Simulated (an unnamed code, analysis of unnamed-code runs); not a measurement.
# AlGaN2 (P3m1), nudged elastic band: H transfer from N to N (q = +1), part 2 of 3

How high is the barrier when H changes place in AlGaN2 (P3m1)? The case: H transfer from N to N, charge +1, in a cell of 72 host atoms with 1 H put in.

unnamed code; plane-wave PAW DFT, HSE06; nudged elastic band between two relaxed defect structures at fixed charge in a uniform background.

So far: The structure; Relaxation of the start point, charge +1.

**3. Relaxation of the end point, charge +1**

Level of this step: plane-wave PAW DFT, HSE06; relaxation of all atoms of a defect supercell at fixed charge in a uniform background (unnamed code).

The end point is relaxed in the same cell and settings, so that the two energies compare. Atoms more than 3.2 Å from the middle of the hop start where the first relaxation left them, the nearer ones on or close to their ideal places, with small random displacements.

The input, qp1.end/input.yaml:

```yaml
crystal:
  lattice:
    - [9.44005651, 0.0, 0.0]
    - [-4.72002825, 8.17532875, 0.0]
    - [0.0, 0.0, 10.19263617]
  atoms:
    - { symbol: Al, position: [0.00079453, -0.00012273, 0.50107192] }
    - { symbol: Ga, position: [0.22222222, 0.11111111, 0.24860215] }
    - { symbol: "N", position: [0.2223465, 0.10979165, 0.05379508] }
    - { symbol: "N", position: [0.0022089, 0.00162661, 0.31369608] }
    - { symbol: Al, position: [-0.00182778, -0.00120946, 0.99829879] }
    - { symbol: Ga, position: [0.22176845, 0.11010317, 0.75017975] }
    - { symbol: "N", position: [0.22222222, 0.11111111, 0.55627953] }
    - { symbol: "N", position: [-0.00042545, -3.25e-05, 0.81332891] }
    - { symbol: Al, position: [0.0, 0.33333333, 0.49976451] }
    - { symbol: Ga, position: [0.22222222, 0.44444444, 0.24860215] }
    - { symbol: "N", position: [0.22244979, 0.44542444, 0.05402697] }
    - { symbol: "N", position: [0.0, 0.33333333, 0.31355382] }
    - { symbol: Al, position: [-0.00170039, 0.33290302, 0.99839952] }
    - { symbol: Ga, position: [0.2217888, 0.44561064, 0.7501475] }
    - { symbol: "N", position: [0.22222222, 0.44444444, 0.55627953] }
    - { symbol: "N", position: [-0.00036081, 0.33369841, 0.81337558] }
    - { symbol: Al, position: [0.00044262, 0.66692625, 0.50013457] }
    - { symbol: Ga, position: [0.2213803, 0.77742906, 0.24875454] }
    - { symbol: "N", position: [0.22210292, 0.77746786, 0.05660115] }
    - { symbol: "N", position: [-0.00085316, 0.66665181, 0.31387442] }
    - { symbol: Al, position: [-0.00050778, 0.66645567, 0.99965083] }
    - { symbol: Ga, position: [0.22169524, 0.7777942, 0.74842316] }
    - { symbol: "N", position: [0.22263548, 0.77774333, 0.55614965] }
    - { symbol: "N", position: [-0.0001385, 0.66695892, 0.81397106] }
    - { symbol: Al, position: [0.33439985, 6.604e-05, 0.50088464] }
    - { symbol: Ga, position: [0.556549, 0.1102813, 0.24840696] }
    - { symbol: "N", position: [0.55560199, 0.11053305, 0.05659955] }
    - { symbol: "N", position: [0.33511062, -0.0011808, 0.31437884] }
    - { symbol: Al, position: [0.33439415, -0.00120898, 0.99740935] }
    - { symbol: Ga, position: [0.55612364, 0.11143961, 0.74888053] }
    - { symbol: "N", position: [0.55668263, 0.11131054, 0.55644213] }
    - { symbol: "N", position: [0.33379183, -8.891e-05, 0.81287557] }
    - { symbol: Al, position: [0.33333333, 0.33333333, 0.49976451] }
    - { symbol: Ga, position: [0.55555556, 0.44444444, 0.24860215] }
    - { symbol: "N", position: [0.5529184, 0.44294667, 0.05843773] }
    - { symbol: "N", position: [0.33333333, 0.33333333, 0.31355382] }
    - { symbol: Al, position: [0.33210381, 0.33278537, 0.99807415] }
    - { symbol: Ga, position: [0.55715189, 0.44557475, 0.75120693] }
    - { symbol: "N", position: [0.55555556, 0.44444444, 0.55627953] }
    - { symbol: "N", position: [0.33333844, 0.33366907, 0.81294449] }
    - { symbol: Al, position: [0.33333333, 0.66666667, 0.49976451] }
    - { symbol: Ga, position: [0.55648838, 0.78026076, 0.24840457] }
    - { symbol: "N", position: [0.5556438, 0.77807045, 0.05659458] }
    - { symbol: "N", position: [0.33333333, 0.66666667, 0.31355382] }
    - { symbol: Al, position: [0.33438655, 0.66889905, 0.99751901] }
    - { symbol: Ga, position: [0.55613136, 0.77872367, 0.74892494] }
    - { symbol: "N", position: [0.55668511, 0.77836835, 0.55651497] }
    - { symbol: "N", position: [0.33381711, 0.66788504, 0.81292096] }
    - { symbol: Al, position: [0.66803525, 0.0007504, 0.50020353] }
    - { symbol: Ga, position: [0.88921877, 0.11175265, 0.24764421] }
    - { symbol: "N", position: [0.88956498, 0.11126081, 0.05609806] }
    - { symbol: "N", position: [0.66864964, 0.0013399, 0.31403129] }
    - { symbol: Al, position: [0.66714922, 0.00032933, 0.99898771] }
    - { symbol: Ga, position: [0.88906952, 0.11157119, 0.74855703] }
    - { symbol: "N", position: [0.89062129, 0.11181472, 0.55593917] }
    - { symbol: "N", position: [0.66719344, 0.00065819, 0.81355336] }
    - { symbol: Al, position: [0.66768862, 0.33314988, 0.50121045] }
    - { symbol: Ga, position: [0.88749483, 0.4444499, 0.24939944] }
    - { symbol: "N", position: [0.88816693, 0.4439505, 0.05733056] }
    - { symbol: "N", position: [0.6631915, 0.33244066, 0.31462311] }
    - { symbol: Al, position: [0.66622969, 0.33227407, 0.99982232] }
    - { symbol: Ga, position: [0.88880111, 0.44502257, 0.74917359] }
    - { symbol: "N", position: [0.88973531, 0.44463201, 0.55638719] }
    - { symbol: "N", position: [0.66669505, 0.33352586, 0.81457874] }
    - { symbol: Al, position: [0.66764953, 0.66798783, 0.50130162] }
    - { symbol: Ga, position: [0.88745428, 0.77706964, 0.24946702] }
    - { symbol: "N", position: [0.88818562, 0.77717533, 0.05740092] }
    - { symbol: "N", position: [0.66316993, 0.66486879, 0.31474847] }
    - { symbol: Al, position: [0.66624487, 0.66744953, 0.99980502] }
    - { symbol: Ga, position: [0.88879009, 0.77772946, 0.74916013] }
    - { symbol: "N", position: [0.88969019, 0.77803121, 0.55637911] }
    - { symbol: "N", position: [0.66672256, 0.66724816, 0.81457191] }
    - { symbol: H, position: [0.259601, 0.407066, 0.47455] }
total_charge: 1
basis:
  ecutwfc: 420
  xc_grid: 2
hamiltonian:
  xc: hse06
kpoints:
  mp_grid: { grid: [1, 1, 1], shift: [0.25, 0.25, 0.25] }
scf:
  occupations: { method: fixed }
  max_iter: 100
output:
  forces: true
relax:
  f_tol: 0.02
  max_steps: 70
  random_displacement: { amplitude: 0.01, seed: 9843 }
```

The run is started by

```bash
> dft run input.yaml --threads 32 --pin off --max-ram 84787MiB --backend cuda --events-out ev --progress --plain --runs-dir out --max-vram 78GiB
```

The log of the run:

```text
[...]
Bands: 307, of which v1, the nominal top of the filled ones, is band 234 counted from 1 (233 counted from 0)
[...]
k-points: 1
[...]
SCF 1 converged in 12 iterations: F = -91680.777669 eV  dr2 = 7.00e-9
[...]
relax step   1: F+E_penalty+E_count = -91698.19058026 eV  Δ(F+E_penalty+E_count) = +0.000e0 eV  max|allowed force component| = 1.200e1 eV/Å  Δτ_max = 0.0000 Å  (23 SCF iters, accepted)
[...]
relax step   3: F+E_penalty+E_count = -91701.09777346 eV  Δ(F+E_penalty+E_count) = -9.360e-1 eV  max|allowed force component| = 1.547e0 eV/Å  Δτ_max = 0.1404 Å  (12 SCF iters, dr2 threshold 1.00e-4 eV [...]
[...]
SCF 22 converged in 3 iterations: F = -91701.370759 eV  dr2 = 1.52e-9
[...]
```

Elapsed: 44 s, on 1 × NVIDIA GB200 with 32 threads of Arm Neoverse V2, shared host; peak memory 2.1 GiB.

Step by step:

```
step  energy less that of the first step (eV)  largest force component (eV/Å)
   1                                   0.0000                         11.9972
   2                                  -1.9712                          5.8438
   3                                  -2.9072                          1.5471
   4                                  -3.1209                          0.7113
   5                                  -3.1476                          1.0529
   6                                  -3.1783                          0.1142
   7                                  -3.1783                          0.1135
   8                                  -3.1786                          0.0747
   9                                  -3.1802                          0.0233
  10                                  -3.1803                          0.0196
```

The atoms that moved most (Å, from the sites as typed, ahead of the random displacement):

```csv
atom,dx,dy,dz,length
H73,-0.545,0.318,-0.265,0.685
Al33,0.107,-0.061,0.007,0.124
Al41,0.011,0.120,0.011,0.121
Al9,-0.097,-0.068,0.011,0.119
Ga14,0.012,-0.010,0.110,0.111
N15,0.013,-0.007,-0.069,0.070
Ga10,0.007,-0.004,-0.069,0.070
Al37,0.032,-0.008,0.012,0.036
```

Neighbours of H73 at the end:

```
atom  distance (Å)
 N15         1.030
Al41         1.997
 Al9         1.999
Al33         2.031
Ga10         2.108
 N44         2.246
 N12         2.249
 N36         2.283
```

This step gave:

```
free energy                                                                                       : -91701.3709 eV
r.m.s. move of the farther half of the atoms                                                      : 0.009434 Å
largest move from the ideal geometry of this structure, a common shift of the far atoms taken out : 0.6940 Å
```

The relaxation gained 3.180 eV and ended with a largest force component of 0.020 eV/Å. The end lies 0.115 eV above the start.

**4. Nudged elastic band, charge +1**

3 movable images are laid between the ends on a pair-potential path, which keeps atoms from colliding in the first guess. Each image feels the true force across the path and a spring force along it. The highest image is set to climb to the top of the path.

This step: plane-wave PAW DFT, HSE06; nudged elastic band between two relaxed defect structures at fixed charge in a uniform background.

The input, qp1.neb/input.yaml:

```yaml
crystal:
  lattice:
    - [9.44005651, 0.0, 0.0]
    - [-4.72002825, 8.17532875, 0.0]
    - [0.0, 0.0, 10.19263617]
  atoms:
    - { symbol: Al, position: [0.00198973, 0.00088947, 0.50130073] }
    - { symbol: Ga, position: [0.22131344, 0.0967864, 0.24130043] }
    - { symbol: "N", position: [0.2235417, 0.11080384, 0.05402389] }
    - { symbol: "N", position: [0.0034041, 0.0026388, 0.3139249] }
    - { symbol: Al, position: [-0.00063258, -0.00019727, 0.9985276] }
    - { symbol: Ga, position: [0.22296366, 0.11111536, 0.75040856] }
    - { symbol: "N", position: [0.22499743, 0.11261417, 0.55750601] }
    - { symbol: "N", position: [0.00076975, 0.00097969, 0.81355772] }
    - { symbol: Al, position: [0.00200395, 0.33540786, 0.50113635] }
    - { symbol: Ga, position: [0.22130154, 0.45846233, 0.24180578] }
    - { symbol: "N", position: [0.22364499, 0.44643663, 0.05425578] }
    - { symbol: "N", position: [0.00318479, 0.33595925, 0.3137301] }
    - { symbol: Al, position: [-0.00050518, 0.33391521, 0.99862833] }
    - { symbol: Ga, position: [0.222984, 0.44662284, 0.75037631] }
    - { symbol: "N", position: [0.22501828, 0.44608026, 0.55747354] }
    - { symbol: "N", position: [0.0008344, 0.3347106, 0.81360439] }
    - { symbol: Al, position: [0.00163782, 0.66793844, 0.50036338] }
    - { symbol: Ga, position: [0.2225755, 0.77844125, 0.24898335] }
    - { symbol: "N", position: [0.22329812, 0.77848005, 0.05682996] }
    - { symbol: "N", position: [0.00034205, 0.667664, 0.31410323] }
    - { symbol: Al, position: [0.00068742, 0.66746786, 0.99987964] }
    - { symbol: Ga, position: [0.22289044, 0.77880639, 0.74865198] }
    - { symbol: "N", position: [0.22383068, 0.77875552, 0.55637846] }
    - { symbol: "N", position: [0.00105671, 0.66797111, 0.81419987] }
    - { symbol: Al, position: [0.33559505, 0.00107824, 0.50111345] }
    - { symbol: Ga, position: [0.55774421, 0.11129349, 0.24863577] }
    - { symbol: "N", position: [0.55679719, 0.11154524, 0.05682836] }
    - { symbol: "N", position: [0.33630582, -0.00016861, 0.31460765] }
    - { symbol: Al, position: [0.33558935, -0.00019679, 0.99763816] }
    - { symbol: Ga, position: [0.55731885, 0.1124518, 0.74910934] }
    - { symbol: "N", position: [0.55787784, 0.11232273, 0.55667094] }
    - { symbol: "N", position: [0.33498703, 0.00092328, 0.81310438] }
    - { symbol: Al, position: [0.33955597, 0.33685371, 0.51283415] }
    - { symbol: Ga, position: [0.56259013, 0.4487568, 0.24761314] }
    - { symbol: "N", position: [0.5541136, 0.44395886, 0.05866655] }
    - { symbol: "N", position: [0.31884303, 0.3262744, 0.31922748] }
    - { symbol: Al, position: [0.33329901, 0.33379756, 0.99830296] }
    - { symbol: Ga, position: [0.55834709, 0.44658694, 0.75143574] }
    - { symbol: "N", position: [0.5603809, 0.44709557, 0.55830591] }
    - { symbol: "N", position: [0.33453364, 0.33468127, 0.8131733] }
    - { symbol: Al, position: [0.33562212, 0.66870096, 0.5011193] }
    - { symbol: Ga, position: [0.55768359, 0.78127295, 0.24863338] }
    - { symbol: "N", position: [0.55683901, 0.77908264, 0.05682339] }
    - { symbol: "N", position: [0.33632806, 0.67092245, 0.31464719] }
    - { symbol: Al, position: [0.33558176, 0.66991124, 0.99774782] }
    - { symbol: Ga, position: [0.55732656, 0.77973586, 0.74915376] }
    - { symbol: "N", position: [0.55788032, 0.77938054, 0.55674378] }
    - { symbol: "N", position: [0.33501231, 0.66889723, 0.81314978] }
    - { symbol: Al, position: [0.66923045, 0.00176259, 0.50043234] }
    - { symbol: Ga, position: [0.89041397, 0.11276484, 0.24787302] }
    - { symbol: "N", position: [0.89076018, 0.112273, 0.05632688] }
    - { symbol: "N", position: [0.66984484, 0.00235209, 0.3142601] }
    - { symbol: Al, position: [0.66834442, 0.00134152, 0.99921652] }
    - { symbol: Ga, position: [0.89026472, 0.11258338, 0.74878584] }
    - { symbol: "N", position: [0.8918165, 0.11282691, 0.55616798] }
    - { symbol: "N", position: [0.66838865, 0.00167038, 0.81378217] }
    - { symbol: Al, position: [0.66888382, 0.33416207, 0.50143927] }
    - { symbol: Ga, position: [0.88869003, 0.4454621, 0.24962825] }
    - { symbol: "N", position: [0.88936214, 0.44496269, 0.05755937] }
    - { symbol: "N", position: [0.66438671, 0.33345285, 0.31485192] }
    - { symbol: Al, position: [0.66742489, 0.33328626, 1.00005113] }
    - { symbol: Ga, position: [0.88999632, 0.44603476, 0.7494024] }
[... 2 lines left out ...]
    - { symbol: Al, position: [0.66884473, 0.66900002, 0.50153043] }
    - { symbol: Ga, position: [0.88864948, 0.77808183, 0.24969583] }
[... 2 lines left out ...]
    - { symbol: Al, position: [0.66744007, 0.66846172, 1.00003383] }
    - { symbol: Ga, position: [0.88998529, 0.77874165, 0.74938894] }
[... 2 lines left out ...]
    - { symbol: H, position: [0.19682323, 0.26369099, 0.34669819] }
total_charge: 1
basis:
  ecutwfc: 420
  xc_grid: 2
hamiltonian:
  xc: hse06
kpoints:
  mp_grid: { grid: [1, 1, 1], shift: [0.25, 0.25, 0.25] }
scf:
  occupations: { method: fixed }
  max_iter: 100
output:
  forces: true
neb:
  images: 3
  f_tol: 0.06
  climbing: true
  initial_path: idpp
  max_iterations: 45
  order_check: false
  final_atoms:
    - { symbol: Al, position: [0.00094484, -0.00014638, 0.49892223] }
    - { symbol: Ga, position: [0.2230538, 0.11177624, 0.24849204] }
[... 2 lines left out ...]
    - { symbol: Al, position: [0.00122728, 0.00059251, 0.99992427] }
    - { symbol: Ga, position: [0.22243241, 0.1102379, 0.74943048] }
[... 2 lines left out ...]
    - { symbol: Al, position: [-0.01367107, 0.32641965, 0.50038767] }
    - { symbol: Ga, position: [0.22351814, 0.44541975, 0.24133361] }
[... 2 lines left out ...]
    - { symbol: Al, position: [-0.00087136, 0.33313067, 0.99893771] }
    - { symbol: Ga, position: [0.22321701, 0.44577793, 0.76044116] }
[... 2 lines left out ...]
    - { symbol: Al, position: [0.00098247, 0.66800547, 0.4989589] }
    - { symbol: Ga, position: [0.22306553, 0.77884619, 0.24860297] }
[... 2 lines left out ...]
    - { symbol: Al, position: [0.00125105, 0.6677434, 0.99997106] }
    - { symbol: Ga, position: [0.22249559, 0.7801704, 0.7495632] }
[... 2 lines left out ...]
    - { symbol: Al, position: [0.33495069, 0.00117347, 0.4992072] }
    - { symbol: Ga, position: [0.55674654, 0.11222309, 0.2487192] }
[... 2 lines left out ...]
    - { symbol: Al, position: [0.33507133, 0.00115944, 1.00017391] }
    - { symbol: Ga, position: [0.55671069, 0.11226169, 0.74917073] }
[... 2 lines left out ...]
    - { symbol: Al, position: [0.34169777, 0.32726219, 0.49999607] }
    - { symbol: Ga, position: [0.55717388, 0.44589984, 0.24850303] }
[... 2 lines left out ...]
    - { symbol: Al, position: [0.33577498, 0.3332218, 0.99883263] }
    - { symbol: Ga, position: [0.55873935, 0.44653494, 0.74942824] }
[... 2 lines left out ...]
    - { symbol: Al, position: [0.34260196, 0.68272957, 0.50040737] }
    - { symbol: Ga, position: [0.55719243, 0.7788515, 0.2485861] }
[... 2 lines left out ...]
    - { symbol: Al, position: [0.33586267, 0.66986188, 0.99894658] }
    - { symbol: Ga, position: [0.55898725, 0.78013476, 0.74961741] }
[... 2 lines left out ...]
    - { symbol: Al, position: [0.66795235, 0.00106145, 0.49921641] }
    - { symbol: Ga, position: [0.89010639, 0.11177176, 0.24857933] }
[... 2 lines left out ...]
    - { symbol: Al, position: [0.66785796, 0.00113716, 1.00024843] }
    - { symbol: Ga, position: [0.88884094, 0.10999084, 0.74960744] }
[... 2 lines left out ...]
    - { symbol: Al, position: [0.66783508, 0.33404588, 0.49920664] }
    - { symbol: Ga, position: [0.89011255, 0.44589977, 0.24859783] }
    - { symbol: "N", position: [0.89056186, 0.4450337, 0.05622443] }
    - { symbol: "N", position: [0.66790469, 0.33446911, 0.31373384] }
    - { symbol: Al, position: [0.66783624, 0.33392578, 1.00017074] }
    - { symbol: Ga, position: [0.88881106, 0.4464746, 0.74955259] }
    - { symbol: "N", position: [0.88917307, 0.44569677, 0.55708436] }
    - { symbol: "N", position: [0.66756497, 0.33415385, 0.81417403] }
    - { symbol: Al, position: [0.66913062, 0.66803785, 0.49892383] }
    - { symbol: Ga, position: [0.89012429, 0.77883535, 0.24869444] }
    - { symbol: "N", position: [0.89046965, 0.7785407, 0.05649531] }
    - { symbol: "N", position: [0.66778815, 0.66771501, 0.3135571] }
    - { symbol: Al, position: [0.66839924, 0.66776153, 0.99992799] }
    - { symbol: Ga, position: [0.8901227, 0.77884613, 0.74903024] }
    - { symbol: "N", position: [0.89052844, 0.77847116, 0.55650972] }
    - { symbol: "N", position: [0.66800882, 0.6678794, 0.8138504] }
    - { symbol: H, position: [0.22199274, 0.44735812, 0.4481073] }
```

The log of the run:

```text
Warning: neb: disabling space-group detection — the band's intermediate images generally break the endpoint symmetry, so the full k-mesh is solved, and no spatial operation symmetrises the density, ex [...]
[...]
Crystal: 73 atoms, lattice volume = 786.622 Å³
Basis set: ecut = 420 eV, 15335 PW (Γ), exchange–correlation on 128×128×144 points (8 copies of the dense FFT grid, shifted against one another)
Bands: 307, of which v1, the nominal top of the filled ones, is band 234 counted from 1 (233 counted from 0)
[...]
k-points: 1
[...]
SCF 1 converged in 10 iterations: F = -91683.995750 eV  dr2 = 9.76e-8
[...]
hybrid outer 1: dexx = +2.107e-1 eV, tail = 4.15e-4 eV
[...]
SCF 92 converged in 2 iterations: F = -91701.384677 eV  dr2 = 4.14e-9
[...]
SCF 100 converged in 7 iterations: F = -91701.385950 eV  dr2 = 5.02e-9
[...]
hybrid outer 1: dexx = +1.170e-2 eV, tail = 8.74e-5 eV
[...]
SCF 131 converged in 2 iterations: F = -91700.654660 eV  dr2 = 8.40e-9
[...]
```

Wall time 2.2 min (1 × NVIDIA GB200 with 32 threads); peak memory 3 GiB.

The path, image by image:

```
image  path (Å)  energy (eV)      H73: x, y, z (Å)
    0     0.000       0.0000   0.613, 2.156, 3.534
    1     0.661       0.1070   0.625, 2.742, 3.690
    2     1.322       0.1530   0.895, 3.316, 3.777
    3     1.984       0.8310   0.578, 3.307, 4.267
    4     2.862       0.1150  -0.016, 3.657, 4.567
```

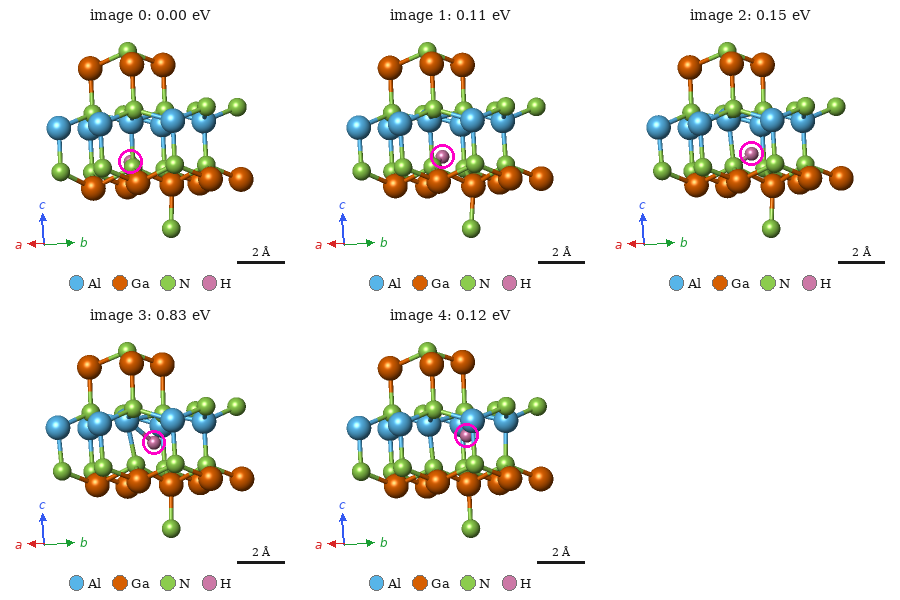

Images along the path; H73 is ringed.

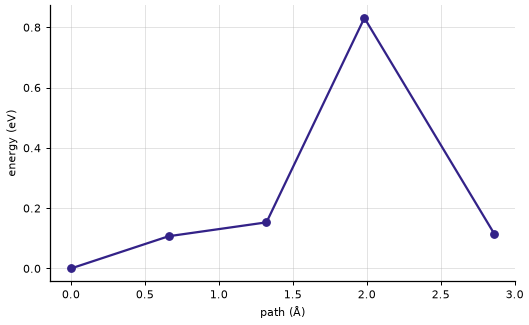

Energy along the path.

This step gave:

| Item | Value |
| --- | --- |
| free energy | -91700.6547 eV |
| barrier forward | 0.8312 eV |
| barrier backward | 0.7162 eV |
| end less start | 0.1150 eV |
| hop length | 1.928 Å |

Track of the atom that was set to move:

```csv
image,x (Å),y (Å),z (Å),nearest neighbour,distance (Å)
0,0.613,2.156,3.534,N,1.036
1,0.625,2.742,3.69,N,1.026
2,0.895,3.316,3.777,N,1.029
3,0.578,3.307,4.267,N,1.37
4,-0.016,3.657,4.567,N,1.03
```

The band met its tolerance of 0.06 eV/Å after 14 iterations, with image 3 on top (the start counts as 0). H73, which moves farthest between the ends, has 1 N at 1.04 Å nearest at the start and 2 N at 1.37 Å at the top.

(Part 2 of 3 ends here.)

[Logs are printed without paths, hosts, clocks, repeated set-up lines and the standing remarks that a program may print on its own settings, such as how far it seeks lower states.]

[Hosts, paths, dates, database ids (printed as entryN), source tags and the programs' standing remarks are cut or masked in the printed files.]
